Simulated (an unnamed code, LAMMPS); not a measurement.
**Glassy 72SiO2-17Al2O3-6BaO-6ZnO (mol %) (116 atoms): where an added charge goes**

Does an extra electron or hole in glassy 72SiO2-17Al2O3-6BaO-6ZnO (mol %) (116 atoms) stay spread out, or do the atoms trap it?

Main program and level: unnamed code; Kohn-Sham DFT, LDA, PAW (set soft_2), plane waves.

## Step 1: Starting point

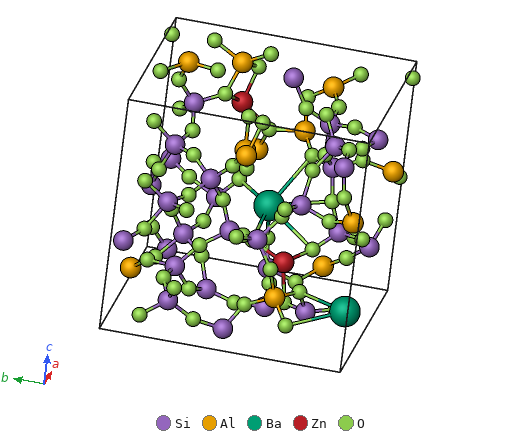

The starting structure, seen from a free direction (silicon purple, aluminium orange, barium teal, zinc red, oxygen green). Bonds to atoms that aren't drawn are left out. Some periodic images of atoms are drawn too.

The cell holds 116 atoms: 26 Si, 12 Al, 2 Ba, 2 Zn and 74 O. Its edges and angles: a = 12.202 Å, b = 12.202 Å, c = 12.202 Å, α = 90.0°, β = 90.0°, γ = 90.0°. 116 atoms (26 Si, 12 Al, 2 Ba, 2 Zn, 74 O) placed at random at 2.42 g/cm³, melted at 4000 K for 10 ps at fixed volume with the Morse and Coulomb pair potential with partial charges (Pedone, Malavasi, Menziani, Cormack and Segre, J. Phys. Chem. B 110, 11780 (2006)). Quenched from 4000 K to 300 K at 50 K/ps and fixed volume, held 5 ps.

What the set-up can't give: The quench rate of 50 K/ps far exceeds what a furnace or splat quench reaches, so expect more defects and frozen-in strain than in a real sample. The network of bonds at the start is that of the classical potential that made the cell, and needn't be the one that DFT or experiment would give. Only the Γ point is sampled, in a cell whose shortest periodic width is 12 Å. The levels lack spin–orbit coupling, which is large for the heavy elements here.

## Step 2: Single point at the start

A single point comes first, to see the forces before anything moves.

input.yaml

```yaml
crystal:
  lattice:
    - [12.2021, 0.0, 0.0]
    - [0.0, 12.2021, 0.0]
    - [0.0, 0.0, 12.2021]
  atoms:
    - { symbol: Si, position: [0.53485, 0.86851, 0.63694] }
    - { symbol: Si, position: [0.759, 0.84691, 0.74364] }
    - { symbol: Si, position: [0.8936, 0.08063, 0.21193] }
    - { symbol: Si, position: [0.40262, 0.23298, 0.07572] }
    - { symbol: Si, position: [0.90224, 0.73009, 0.30342] }
    - { symbol: Si, position: [0.36488, 0.67987, 0.58388] }
    - { symbol: Si, position: [0.67362, 0.80934, 0.20933] }
    - { symbol: Si, position: [0.19007, 0.52694, 0.02192] }
    - { symbol: Si, position: [0.40477, 0.58263, 0.36223] }
    - { symbol: Si, position: [0.35197, 0.77903, 0.18955] }
    - { symbol: Si, position: [0.92637, 0.90618, 0.03393] }
    - { symbol: Si, position: [0.62308, 0.26251, 0.81128] }
    - { symbol: Si, position: [0.67996, 0.18012, 0.33387] }
    - { symbol: Si, position: [0.18682, 0.43228, 0.43088] }
    - { symbol: Si, position: [0.6201, 0.957, 0.41331] }
    - { symbol: Si, position: [0.00148, 0.9483, 0.39364] }
    - { symbol: Si, position: [0.02435, 0.09257, 0.86798] }
    - { symbol: Si, position: [0.10568, 0.75215, 0.13414] }
    - { symbol: Si, position: [0.8145, 0.47, 0.07347] }
    - { symbol: Si, position: [0.48696, 0.03931, 0.83383] }
    - { symbol: Si, position: [0.52296, 0.66482, 0.04961] }
    - { symbol: Si, position: [0.73282, 0.24578, 0.58466] }
    - { symbol: Si, position: [0.14944, 0.80972, 0.53702] }
    - { symbol: Si, position: [0.25819, 0.17476, 0.86098] }
    - { symbol: Si, position: [0.16059, 0.26786, 0.62136] }
    - { symbol: Si, position: [0.56501, 0.42575, 0.00285] }
    - { symbol: Al, position: [0.21058, 0.33663, 0.18745] }
    - { symbol: Al, position: [0.07362, 0.03564, 0.61981] }
    - { symbol: Al, position: [0.9287, 0.40766, 0.6437] }
    - { symbol: Al, position: [0.64212, 0.87164, 0.95877] }
    - { symbol: Al, position: [0.50104, 0.98041, 0.09046] }
    - { symbol: Al, position: [0.99302, 0.60026, 0.50341] }
    - { symbol: Al, position: [0.99574, 0.2742, 0.05428] }
    - { symbol: Al, position: [0.26212, 0.53928, 0.77413] }
    - { symbol: Al, position: [0.85827, 0.68504, 0.91534] }
    - { symbol: Al, position: [0.83629, 0.01368, 0.5746] }
    - { symbol: Al, position: [0.87509, 0.30598, 0.87366] }
    - { symbol: Al, position: [0.0249, 0.4962, 0.84244] }
    - { symbol: Ba, position: [0.72226, 0.48324, 0.37736] }
    - { symbol: Ba, position: [0.20799, 0.04294, 0.18314] }
    - { symbol: Zn, position: [0.49307, 0.36103, 0.2352] }
    - { symbol: Zn, position: [0.95607, 0.68081, 0.70872] }
    - { symbol: O, position: [0.61771, 0.26864, 0.26423] }
    - { symbol: O, position: [0.82638, 0.5696, 0.98532] }
    - { symbol: O, position: [0.96001, 0.00207, 0.94122] }
    - { symbol: O, position: [0.15281, 0.10137, 0.89779] }
    - { symbol: O, position: [0.48698, 0.49842, 0.30817] }
    - { symbol: O, position: [0.75372, 0.25563, 0.83987] }
    - { symbol: O, position: [0.55648, 0.15039, 0.8422] }
    - { symbol: O, position: [0.59137, 0.71193, 0.16197] }
    - { symbol: O, position: [0.13367, 0.50411, 0.74625] }
    - { symbol: O, position: [0.92508, 0.8534, 0.3597] }
    - { symbol: O, position: [0.12258, 0.2639, 0.10982] }
    - { symbol: O, position: [0.6316, 0.86361, 0.32167] }
    - { symbol: O, position: [0.05509, 0.71522, 0.55219] }
    - { symbol: O, position: [0.35595, 0.07874, 0.83485] }
    - { symbol: O, position: [0.63914, 0.90682, 0.10304] }
    - { symbol: O, position: [0.79047, 0.13176, 0.2817] }
    - { symbol: O, position: [0.51436, 0.96249, 0.94758] }
    - { symbol: O, position: [0.84542, 0.49211, 0.19083] }
    - { symbol: O, position: [0.92055, 0.41196, 0.79435] }
    - { symbol: O, position: [0.68111, 0.43614, 0.06096] }
    - { symbol: O, position: [0.32781, 0.59149, 0.67181] }
    - { symbol: O, position: [0.71158, 0.91288, 0.84997] }
    - { symbol: O, position: [0.22301, 0.2497, 0.75472] }
    - { symbol: O, position: [0.33698, 0.25732, 0.1817] }
    - { symbol: O, position: [0.98756, 0.6371, 0.85996] }
    - { symbol: O, position: [0.26905, 0.54313, 0.91698] }
    - { symbol: O, position: [0.29664, 0.50969, 0.39532] }
    - { symbol: O, position: [0.24345, 0.46041, 0.12142] }
    - { symbol: O, position: [0.44876, 0.7748, 0.64111] }
    - { symbol: O, position: [0.81494, 0.3479, 0.58878] }
    - { symbol: O, position: [0.51127, 0.96204, 0.73043] }
    - { symbol: O, position: [0.25892, 0.74515, 0.54008] }
    - { symbol: O, position: [0.9672, 0.00556, 0.50638] }
    - { symbol: O, position: [0.65271, 0.8224, 0.66578] }
    - { symbol: O, position: [0.51802, 0.5442, 0.01528] }
    - { symbol: O, position: [0.81107, 0.73245, 0.78663] }
    [... 32 atom lines left out ...]
    - { symbol: O, position: [0.14144, 0.64534, 0.05831] }
    - { symbol: O, position: [0.08735, 0.45586, 0.97248] }
    - { symbol: O, position: [0.87672, 0.97072, 0.13505] }
    - { symbol: O, position: [0.45974, 0.12003, 0.0877] }
    - { symbol: O, position: [0.59544, 0.74192, 0.96401] }
    - { symbol: O, position: [0.2165, 0.35017, 0.53632] }
kpoints:
  mp_grid: { grid: [1, 1, 1] }
hamiltonian:
  xc: lda
scf:
  occupations: { method: fixed }
output:
  forces: true
```

Started as:

```bash
dft run input.yaml --threads 4 --pin off --max-ram 8192MiB --backend cpu --events-out ev --progress --plain --runs-dir out
```

Numbers of over 12 decimals in the logs are rounded to 6 here.

Output:

```text
Engine: dft, x86_64-unknown-linux-gnu
Pseudopotentials: kind: paw
Pseudopotential: Si, paw, valence charge 4, recommended cutoff 420 eV (normal), Si.paw
Pseudopotential: Al, paw, valence charge 3, recommended cutoff 420 eV (normal), Al.paw
Pseudopotential: Ba, paw, valence charge 10, recommended cutoff 420 eV (normal), Ba.paw
Pseudopotential: Zn, paw, valence charge 12, recommended cutoff 420 eV (normal), Zn.paw
Pseudopotential: O, paw, valence charge 6, recommended cutoff 420 eV (normal), O.paw
[... 3 lines on functional and potentials left out ...]
Crystal: 116 atoms, lattice volume = 1816.786 Å³
Basis set: ecut = 420 eV, 35513 PW (Γ)
Bands: 430, of which v1, the nominal top of the filled ones, is band 314 counted from 1 (313 counted from 0)
Symmetry: 1 space group operations
Space group: P1 (ITA 1), of the structure as read, at distance tolerance 1.2e-4 Å
k-points: 1
[... 16 lines on functional and potentials left out ...]
Initial density: superposition of atomic densities (neutral atoms: chi_scale 0, normalization atom), corrected by the library's trained network
Initial wavefunctions: pseudopotential atomic-orbital guess
Functional: x = slater, c = lda
SCF iter   1: F=—  HF=-81246.808047 eV  |F-HF|=—  |Δ(HF+E_count)|=         —  Δρ=1.26e-2  dr2=2.70e0  ethr=1.77e-3  ⟨swp⟩=5.0  Hψ=1534  notcnv=0  defer=114
preconditioner: auto → Resta (q_TF=auto, 2.286 Å⁻¹)  ε∞=3.1  [insulator: Δε(μ)=2.869 eV  Ē_g=15.040 eV  n_scr=364 (ndim 8)  ℏωp=21.8 eV  f_vac=0.229  ε∞_Penn≈3.1  vacuum switching on, ρ_ref=1.6e-2 e/Å³]
SCF iter   2: F=—  HF=-81246.067521 eV  |F-HF|=—  |Δ(HF+E_count)|=   7.41e-1  Δρ=3.64e-3  dr2=1.03e-1  ethr=4.29e-4  ⟨swp⟩=2.0  Hψ=672  notcnv=0  defer=114
SCF iter   3: F=—  HF=-81246.039858 eV  |F-HF|=—  |Δ(HF+E_count)|=   2.77e-2  Δρ=1.52e-3  dr2=3.15e-2  ethr=1.64e-5  ⟨swp⟩=3.0  Hψ=599  notcnv=0  defer=95
automatic band count: iteration 3 solves 411 bands in place of 430: the levels show a gap, and the empty bands left out lie too high to hold charge; the band table lists the bands solved (type scf.n_extra_bands for more)
SCF iter   4: F=—  HF=-81246.034420 eV  |F-HF|=—  |Δ(HF+E_count)|=   5.44e-3  Δρ=1.04e-3  dr2=1.56e-2  ethr=5.02e-6  ⟨swp⟩=3.0  Hψ=600  notcnv=0  defer=95
SCF iter   5: F=—  HF=-81246.030130 eV  |F-HF|=—  |Δ(HF+E_count)|=   4.29e-3  Δρ=1.95e-4  dr2=7.37e-4  ethr=2.48e-6  ⟨swp⟩=2.0  Hψ=598  notcnv=0  defer=95
SCF iter   6: F=—  HF=-81246.030072 eV  |F-HF|=—  |Δ(HF+E_count)|=   5.85e-5  Δρ=8.18e-5  dr2=1.00e-4  ethr=1.17e-7  ⟨swp⟩=2.0  Hψ=634  notcnv=0  defer=95
SCF iter   7: F=—  HF=-81246.030063 eV  |F-HF|=—  |Δ(HF+E_count)|=   8.85e-6  Δρ=1.66e-5  dr2=4.67e-6  ethr=1.59e-8  ⟨swp⟩=2.0  Hψ=569  notcnv=0  defer=92
SCF iter   8: F=—  HF=-81246.033678 eV  |F-HF|=—  |Δ(HF+E_count)|=   3.61e-3  Δρ=7.19e-6  dr2=8.22e-7  ethr=7.44e-10  ⟨swp⟩=2.0  Hψ=680  notcnv=0  defer=92
SCF iter   9: F=—  HF=-81246.033677 eV  |F-HF|=—  |Δ(HF+E_count)|=   8.68e-8  Δρ=3.05e-6  dr2=1.25e-7  ethr=1.31e-10  ⟨swp⟩=2.0  Hψ=596  notcnv=0  defer=92
SCF iter  10: F=-81246.033677 eV  HF=-81246.033677 eV  |F-HF|=4.02e-9  |Δ(HF+E_count)|=   1.40e-8  Δρ=9.20e-7  dr2=1.39e-8  ethr=1.59e-11  ⟨swp⟩=4.0  Hψ=1211  notcnv=0
SCF 1 converged in 10 iterations: F = -81246.033677 eV  dr2 = 1.39e-8
  greatest PAW one-centre occupation: 0.990 electrons in one spin orbital (limit 2), on the Zn atom at site 40 (counted from 0), in its partial waves of l = 2
SCF converged after 10 iterations
Free energy (F): -81246.033677 eV
Harris-Foulkes:  -81246.033677 eV  (|F-HF|=4.02e-9)
Internal energy: -81246.033677 eV  (E = F + TS)
E sigma→0 (E₀):  -81246.033677 eV
Fermi energy:    2.139227 eV
--- Per-component energies (eV) ---
  E_band       = -3462.822500
  E_kinetic    = 15147.723452
  E_local      = -54432.627369  (includes V_loc(G=0)·N_el)
  E_nonlocal   = 5847.055127
  E_hartree    = 21340.406738
  E_xc         = -7883.413835
  E_vxc        = -8879.542903  (∫ρ·V_xc dr)
  E_paw        = -42564.044329  (= ΣΔE_a)
  E_vpaw       = -3826.445678  (= ΣTr[D̂ρ^β])
  E_aug_tail   = 0.192312  (compensation charges beyond the density's cutoff)
  E_ewald      = -18715.038475
  E_core_change = 13.712701  (= ΣΔE_core)
  E_smearing   = -0.000000  (= −TS)
  E_closure    = 0.000000  (closes the sum)
  Σ components = -81246.033677   (vs F -81246.033677, Δ=0.00e0)
--- Forces (eV/Å), atoms counted from 1 ---
  atom   1  Si     1.12005488     1.86832190    -0.04824416
  atom   2  Si    -1.56134281     0.70589750     0.58750882
  atom   3  Si     0.29551646     1.21048856    -0.33279902
  atom   4  Si    -1.25201379     0.31295049    -4.38406601
  atom   5  Si     2.70217519     2.70416838    -0.57462878
  atom   6  Si     1.46905796     1.64188363     0.70663113
  atom   7  Si    -1.77827756    -0.72525474    -1.31059063
  atom   8  Si    -0.66893216    -1.22729987    -0.73406944
  atom   9  Si    -3.80536685    -0.63748966    -0.37715554
  atom  10  Si     2.22247706    -1.51849099    -0.75778721
  atom  11  Si     1.80559188     0.94482081    -1.75761947
  atom  12  Si     3.63123223    -2.80727774    -3.04733931
  atom  13  Si    -2.11016860    -2.77650114     0.94608882
  atom  14  Si     2.84246024    -0.87006317    -1.22458669
[...]
atom 115  O     -1.31934716    -2.04610086    -0.11876219
  atom 116  O      1.19847547     0.68443199    -0.87084811
  max |Σ_I F_I| component: 1.13e-4 eV/Å
```

Elapsed: 25 s, on 4 threads of Intel Xeon Platinum 8259CL at 2.50GHz (Skylake/Cascade Lake), shared host; peak memory 2.2 GiB; 81 s of CPU time.

The r.m.s. force at the start is 1.3 eV/Å.

## Step 3: Relaxation

The atoms are relaxed in the fixed cell, aiming at the force tolerance of the input.

input.yaml

```yaml
crystal:
  lattice:
    - [12.2021, 0.0, 0.0]
    - [0.0, 12.2021, 0.0]
    - [0.0, 0.0, 12.2021]
  atoms:
    [... the 116 atom lines of step 2 ...]
kpoints:
  mp_grid: { grid: [1, 1, 1] }
hamiltonian:
  xc: lda
scf:
  occupations: { method: fixed }
output:
  forces: true
relax:
  f_tol: 0.05
  max_steps: 120
```

Output:

```text
[...]
Crystal: 116 atoms, lattice volume = 1816.786 Å³
Basis set: ecut = 420 eV, 35513 PW (Γ)
Bands: 430, of which v1, the nominal top of the filled ones, is band 314 counted from 1 (313 counted from 0)
Symmetry: 1 space group operations
[...]
k-points: 1
[...]
SCF iter   1: F=—  HF=-81246.808049 eV  |F-HF|=—  |Δ(HF+E_count)|=         —  Δρ=1.26e-2  dr2=2.70e0  ethr=1.77e-3  ⟨swp⟩=5.0  Hψ=1534  notcnv=0  defer=114
[...]
SCF iter   7: F=-81246.033676 eV  HF=-81246.033677 eV  |F-HF|=1.89e-7  |Δ(HF+E_count)|=   2.27e-5  Δρ=1.66e-5  dr2=4.67e-6  ethr=9.95e-9  ⟨swp⟩=4.0  Hψ=1251  notcnv=0
SCF 1 converged in 7 iterations: F = -81246.033676 eV  dr2 = 4.67e-6
[...]
relax step   1: F+E_penalty+E_count = -81246.03367647 eV  Δ(F+E_penalty+E_count) = +0.000e0 eV  max|allowed force component| = 6.468e0 eV/Å  Δτ_max = 0.0000 Å  (7 SCF iters, dr2 threshold 6.25e-5 eV, accepted)
[... from here on, the SCF cycles and remarks between the steps are left out ...]
relax step   2: F+E_penalty+E_count = -81249.93587500 eV  Δ(F+E_penalty+E_count) = -3.902e0 eV  max|allowed force component| = 4.076e0 eV/Å  Δτ_max = 0.1949 Å  (7 SCF iters, dr2 threshold 1.00e-4 eV, accepted)
relax step   3: F+E_penalty+E_count = -81253.35716841 eV  Δ(F+E_penalty+E_count) = -3.421e0 eV  max|allowed force component| = 6.579e-1 eV/Å  Δτ_max = 0.1949 Å  (8 SCF iters, dr2 threshold 1.00e-4 eV, accepted)
relax step   4: F+E_penalty+E_count = -81253.82373403 eV  Δ(F+E_penalty+E_count) = -4.666e-1 eV  max|allowed force component| = 4.866e-1 eV/Å  Δτ_max = 0.1991 Å  (6 SCF iters, dr2 threshold 2.71e-5 eV, accepted)
relax step   5: F+E_penalty+E_count = -81254.12027907 eV  Δ(F+E_penalty+E_count) = -2.965e-1 eV  max|allowed force component| = 4.911e-1 eV/Å  Δτ_max = 0.1903 Å  (8 SCF iters, dr2 threshold 1.48e-5 eV, accepted)
relax step   6: F+E_penalty+E_count = -81254.25583453 eV  Δ(F+E_penalty+E_count) = -1.356e-1 eV  max|allowed force component| = 4.045e-1 eV/Å  Δτ_max = 0.1946 Å  (6 SCF iters, dr2 threshold 1.00e-4 eV, accepted)
relax step   7: F+E_penalty+E_count = -81254.40765169 eV  Δ(F+E_penalty+E_count) = -1.518e-1 eV  max|allowed force component| = 2.545e-1 eV/Å  Δτ_max = 0.1105 Å  (6 SCF iters, dr2 threshold 1.00e-4 eV, accepted)
relax step   8: F+E_penalty+E_count = -81254.54503945 eV  Δ(F+E_penalty+E_count) = -1.374e-1 eV  max|allowed force component| = 3.047e-1 eV/Å  Δτ_max = 0.1369 Å  (7 SCF iters, dr2 threshold 2.57e-5 eV, accepted)
relax step   9: F+E_penalty+E_count = -81254.60147153 eV  Δ(F+E_penalty+E_count) = -5.643e-2 eV  max|allowed force component| = 2.406e-1 eV/Å  Δτ_max = 0.0678 Å  (6 SCF iters, dr2 threshold 3.68e-5 eV, accepted)
relax step  10: F+E_penalty+E_count = -81254.55938327 eV  Δ(F+E_penalty+E_count) = +4.209e-2 eV  max|allowed force component| = 4.749e-1 eV/Å  Δτ_max = 0.2000 Å  (7 SCF iters, dr2 threshold 3.61e-5 eV, rejected (line search))
relax step  11: F+E_penalty+E_count = -81254.65900305 eV  Δ(F+E_penalty+E_count) = -5.753e-2 eV  max|allowed force component| = 9.648e-2 eV/Å  Δτ_max = 0.0964 Å  (11 SCF iters, accepted)
relax step  12: F+E_penalty+E_count = -81254.67218147 eV  Δ(F+E_penalty+E_count) = -1.318e-2 eV  max|allowed force component| = 7.366e-2 eV/Å  Δτ_max = 0.0508 Å  (9 SCF iters, accepted)
relax step  13: F+E_penalty+E_count = -81254.67650686 eV  Δ(F+E_penalty+E_count) = -4.325e-3 eV  max|allowed force component| = 1.354e-1 eV/Å  Δτ_max = 0.0691 Å  (9 SCF iters, accepted)
relax step  14: F+E_penalty+E_count = -81254.68137189 eV  Δ(F+E_penalty+E_count) = -4.865e-3 eV  max|allowed force component| = 4.560e-2 eV/Å  Δτ_max = 0.0387 Å  (5 SCF iters, dr2 threshold 1.07e-5 eV, accepted)
relax step  15: F+E_penalty+E_count = -81254.68137564 eV  Δ(F+E_penalty+E_count) = -3.749e-6 eV  max|allowed force component| = 4.559e-2 eV/Å  Δτ_max = 0.0000 Å  (5 SCF iters, accepted)
SCF converged after 5 iterations
Free energy (F): -81254.681376 eV
[...]
Internal energy: -81254.681376 eV  (E = F + TS)
E sigma→0 (E₀):  -81254.681376 eV
Fermi energy:    1.684983 eV
[...]
--- Forces (eV/Å), atoms counted from 1 ---
  atom   1  Si     0.00735903    -0.01995538     0.00477531
  atom   2  Si    -0.01390166    -0.00109099     0.00645333
  atom   3  Si     0.00733759    -0.00717162     0.02068803
  atom   4  Si     0.01669019     0.02717601     0.02645344
  atom   5  Si     0.00569587    -0.00630325     0.01960709
  atom   6  Si    -0.00480174    -0.00162519    -0.00135703
  atom   7  Si     0.00356677     0.00594577     0.00393236
  atom   8  Si    -0.00800153    -0.00419584    -0.00151296
  atom   9  Si    -0.00675843     0.01251127     0.01227930
  atom  10  Si    -0.00378627     0.01459866    -0.00008142
  atom  11  Si    -0.00246799    -0.04063432     0.02091705
  atom  12  Si    -0.01210339     0.00733163     0.00492724
  atom  13  Si    -0.00454243    -0.01786672     0.00467024
  atom  14  Si    -0.00997707    -0.00803984    -0.01119526
[...]
atom 115  O      0.00282416    -0.00289933    -0.00331369
  atom 116  O      0.00182045    -0.00269529     0.00504433
  max |Σ_I F_I| component: 1.09e-4 eV/Å
--- Relaxed structure (15 steps of the walk, 14 accepted, 0 SCFs on fresh bases) ---
  F+E_penalty+E_count = -81254.68137564 eV   max|allowed force component| = 4.559e-2 eV/Å
  atoms:
    - { symbol: Si, position: [0.535061, 0.876340, 0.635914] }
    - { symbol: Si, position: [0.750816, 0.836681, 0.750018] }
    - { symbol: Si, position: [0.892674, 0.080386, 0.216412] }
    - { symbol: Si, position: [0.409670, 0.235799, 0.064289] }
[...]
- { symbol: O, position: [0.221299, 0.347896, 0.537613] }
```

Elapsed: 3.4 min, on 4 threads; peak memory 2.2 GiB; 12 min of CPU time.

The relaxation converged after 15 steps, 8.65 eV below its start, with a largest force component of 0.046 eV/Å.

(Continued in part 2 of 4.)

[Logs are printed without paths, hosts, clocks, repeated set-up lines and the standing remarks that a program may print on its own settings, such as how far it seeks lower states.]

[Hosts, paths, dates, database ids (printed as entryN), source tags and the programs' standing remarks are cut or masked in the printed files.]
